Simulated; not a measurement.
# C₂H₁₀AlNSi: Born-Oppenheimer dynamics

Aim: follow C₂H₁₀AlNSi for 30 steps with a Nosé-Hoover thermostat (300 K) and see how far bonds stretch and how energy moves between motion and potential.

Method: BLYP/6-31G* with D4 dispersion; program: unnamed code, Gaussian basis.

## Step 1: The relaxed structure

The geometry comes from an earlier relaxation with PBE0-D4 in a triple-zeta def2 set; it is a stationary point, not always the lowest conformer.

SMILES `C[SiH](N)[CH2][AlH2]`, 15 atoms, charge 0, spin multiplicity 1.

Atoms are counted from 1 here; the program's logs count them from 0.

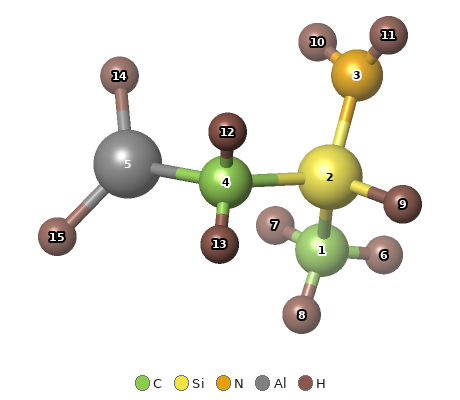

The geometry (carbon green, silicon yellow, nitrogen amber, aluminium grey, hydrogen brown); atoms are numbered from 1 in the order of the file.

## Step 2: Dynamics

in.yaml

```yaml
crystal:
  periodic: [false, false, false]
  atoms:
    - {symbol: C, position_ang: [-1.512639, -0.458999, 0.904571]}
    - {symbol: Si, position_ang: [0.338518, -0.179534, 0.917944]}
    - {symbol: N, position_ang: [1.122434, -1.651992, 0.483387]}
    - {symbol: C, position_ang: [0.722699, 1.255029, -0.223288]}
    - {symbol: Al, position_ang: [-0.103291, 1.028675, -1.966785]}
    - {symbol: H, position_ang: [-1.802888, -1.212009, 1.640258]}
    - {symbol: H, position_ang: [-1.851283, -0.820432, -0.074123]}
    - {symbol: H, position_ang: [-2.057131, 0.463833, 1.122910]}
    - {symbol: H, position_ang: [0.805559, 0.115241, 2.302962]}
    - {symbol: H, position_ang: [0.977224, -2.066135, -0.423958]}
    - {symbol: H, position_ang: [2.058729, -1.828911, 0.808324]}
    - {symbol: H, position_ang: [1.813844, 1.302968, -0.327723]}
    - {symbol: H, position_ang: [0.385739, 2.193752, 0.230792]}
    - {symbol: H, position_ang: [0.282145, -0.233942, -2.857777]}
    - {symbol: H, position_ang: [-1.201457, 2.041757, -2.507994]}
basis:
  gaussian: {orbitals: "6-31G*"}
hamiltonian: {xc: {name: BLYP}, dispersion: d4}
md: {timestep: 0.5 fs, n_steps: 30, ensemble: nvt_nose_hoover, temperature: 300, initial_velocities: maxwell_boltzmann, seed: 255}
```

The run is started by

```console
> dft run in.yaml --threads 4 --pin off --events-out ev --progress --plain --max-ram 10444MiB
```

The log of the run, cut to the lines that bear on the results:

```text
Functional definition: BLYP
  name "BLYP"
  cite "Becke, Phys. Rev. A 38, 3098 (1988) doi:10.1103/PhysRevA.38.3098"
  cite "Lee, Yang & Parr, Phys. Rev. B 37, 785 (1988) doi:10.1103/PhysRevB.37.785"
[...]
1372 factors; their error is unknown
[...]
mean field -18198.85553106 eV, -668.7956051391 hartree, gradient 2.3e-5 eV, S^2 0.000000; 0 other end points of the search recorded, 0 dependent functions left out
[...]
reference -18198.85593594 eV, -668.7956200182 hartree; 28, 28 occupied and 75, 75 virtual orbitals, 1372 factors
md step     0: t =     0.00 fs  T =   300.0 K  F+E_penalty+E_count = -18199.59984700 eV  E_kin = 0.504114 eV  conserved = -18199.09573301 eV  (28 SCF iters)
[...]
md step     7: t =     3.50 fs  T =   233.5 K  F+E_penalty+E_count = -18199.48744876 eV  E_kin = 0.392445 eV  conserved = -18199.09502156 eV  (31 SCF iters, 3 dispersion substeps)
[...]
md step    14: t =     7.00 fs  T =   199.8 K  F+E_penalty+E_count = -18199.43111157 eV  E_kin = 0.335763 eV  conserved = -18199.09554971 eV  (31 SCF iters, 3 dispersion substeps)
[...]
md step    21: t =    10.50 fs  T =   189.1 K  F+E_penalty+E_count = -18199.41273808 eV  E_kin = 0.317788 eV  conserved = -18199.09556791 eV  (30 SCF iters, 3 dispersion substeps)
[...]
md step    28: t =    14.00 fs  T =   190.5 K  F+E_penalty+E_count = -18199.41393234 eV  E_kin = 0.320163 eV  conserved = -18199.09511625 eV  (31 SCF iters, 3 dispersion substeps)
[...]
Total energy: -18199.43417116 eV, -668.8168697705 hartree
Atom 0 at    -1.561506    -0.405069     0.787836 Å, force     0.045004     0.021691     0.598013 eV/Å
Atom 1 at     0.356875    -0.168269     0.913448 Å, force    -0.668226    -0.798016    -0.322472 eV/Å
Atom 2 at     1.182844    -1.632796     0.464431 Å, force     0.540285    -0.828663     0.000224 eV/Å
Atom 3 at     0.763092     1.255045    -0.208763 Å, force    -0.043333     1.109842     0.072290 eV/Å
Atom 4 at    -0.133583     1.002237    -1.915154 Å, force    -0.137036    -0.379300    -0.445484 eV/Å
Atom 5 at    -1.880710    -1.262830     1.414478 Å, force     0.012161     0.228776     0.074834 eV/Å
Atom 6 at    -2.013740    -0.620216    -0.214253 Å, force     0.429823     0.365475     0.246035 eV/Å
Atom 7 at    -2.014797     0.531100     1.212498 Å, force    -0.051483    -0.537174    -0.362636 eV/Å
Atom 8 at     0.866999     0.073205     2.289530 Å, force    -0.174109     0.158828     0.296607 eV/Å
Atom 9 at     0.863867    -2.383671    -0.159706 Å, force    -0.120205     0.483114     0.098630 eV/Å
Atom 10 at     2.002644    -1.969866     0.990387 Å, force    -0.375757     0.316535    -0.150422 eV/Å
Atom 11 at     1.852476     1.208642    -0.351192 Å, force     0.203462     0.295392     0.041053 eV/Å
Atom 12 at     0.453310     2.245267     0.258562 Å, force     0.380670    -0.776127    -0.343189 eV/Å
Atom 13 at     0.338338    -0.097039    -3.001533 Å, force     0.101242     0.098388     0.153428 eV/Å
Atom 14 at    -1.497002     1.715799    -2.300542 Å, force    -0.142497     0.241239     0.043089 eV/Å
Dipole moment:     0.156344    -0.133461     0.199975 e Å
```

Wall time 48 s (4 threads of Arm Neoverse V2, shared host).

## Step 3: The trajectory

Every 2 steps, with energies from the start:

| time (fs) | T (K) | potential (meV) | conserved (meV) | C4–H13 (Å) |
| --- | --- | --- | --- | --- |
| 0.0 | 300 | 0.0 | 0.00 | 1.096 |
| 1.0 | 298 | 3.1 | -0.20 | 1.114 |
| 2.0 | 277 | 39.4 | 0.11 | 1.130 |
| 3.0 | 247 | 90.5 | 0.57 | 1.139 |
| 4.0 | 224 | 128.6 | 0.74 | 1.139 |
| 5.0 | 215 | 143.6 | 0.49 | 1.130 |
| 6.0 | 211 | 150.3 | 0.14 | 1.114 |
| 7.0 | 200 | 168.7 | 0.18 | 1.096 |
| 8.0 | 184 | 195.9 | 0.63 | 1.081 |
| 9.0 | 177 | 207.4 | 0.77 | 1.074 |
| 10.0 | 184 | 195.5 | 0.37 | 1.078 |
| 11.0 | 192 | 181.5 | 0.07 | 1.091 |
| 12.0 | 192 | 182.7 | 0.23 | 1.109 |
| 13.0 | 188 | 190.2 | 0.56 | 1.126 |
| 14.0 | 191 | 185.9 | 0.62 | 1.136 |
| 15.0 | 202 | 166.1 | 0.39 | 1.138 |

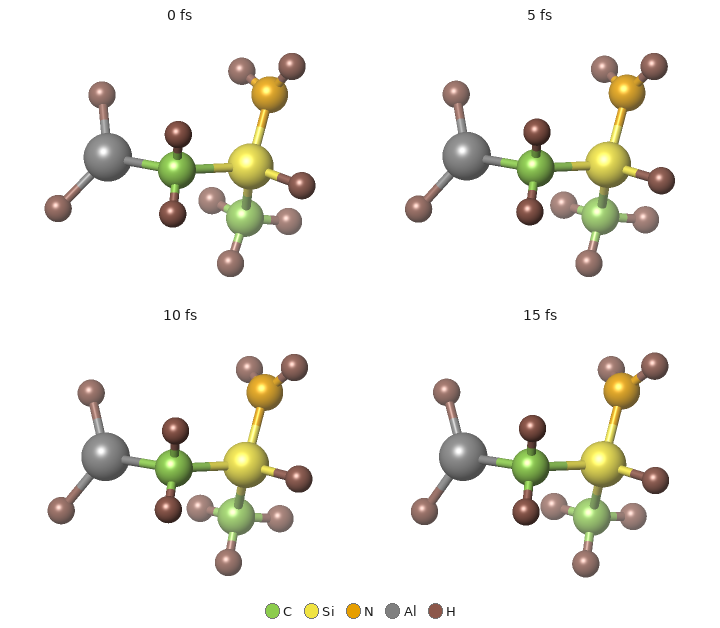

Four frames; sticks are those of the first frame.

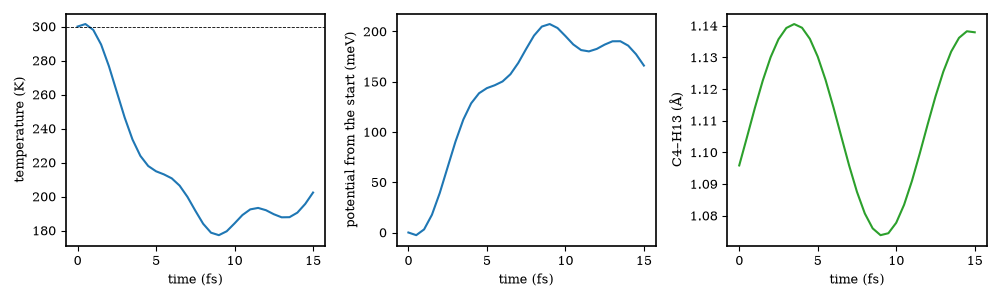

Temperature (the set value dashed), potential energy and the bond that swings most.

Positions (Å) and forces (eV/Å) at 15.0 fs:

```xyz
15

C    -1.562   -0.405    0.788    0.045    0.022    0.598
Si    0.357   -0.168    0.913   -0.668   -0.798   -0.322
N     1.183   -1.633    0.464    0.540   -0.829    0.000
C     0.763    1.255   -0.209   -0.043    1.110    0.072
Al   -0.134    1.002   -1.915   -0.137   -0.379   -0.445
H    -1.881   -1.263    1.414    0.012    0.229    0.075
H    -2.014   -0.620   -0.214    0.430    0.365    0.246
H    -2.015    0.531    1.212   -0.051   -0.537   -0.363
H     0.867    0.073    2.290   -0.174    0.159    0.297
H     0.864   -2.384   -0.160   -0.120    0.483    0.099
H     2.003   -1.970    0.990   -0.376    0.317   -0.150
H     1.852    1.209   -0.351    0.203    0.295    0.041
H     0.453    2.245    0.259    0.381   -0.776   -0.343
H     0.338   -0.097   -3.002    0.101    0.098    0.153
H    -1.497    1.716   -2.301   -0.142    0.241    0.043
```

## Step 4: Outcome

| quantity | value |
| --- | --- |
| length | 30 steps of 0.5 fs |
| temperature, first and last frame | 300, 202 K |
| temperature, second half | mean 189 K, from 177 to 202 K |
| swing of the potential | 210 meV |
| largest change of the conserved energy | 0.77 meV |
| range of C4–H13 | 1.074 to 1.141 Å |

In words: From 300 K at the start the temperature swings between 177 and 301 K: with 15 atoms it has no steady value yet; starting near a minimum, about half of the kinetic energy flows into the potential. The conserved energy moves by 0.77 meV, 0.4 % of the potential's swing, so the step is short enough for this stretch. C4–H13 swings as far as any bond, by 0.07 Å; no bond breaks. A run of 15 fs gives no averages.
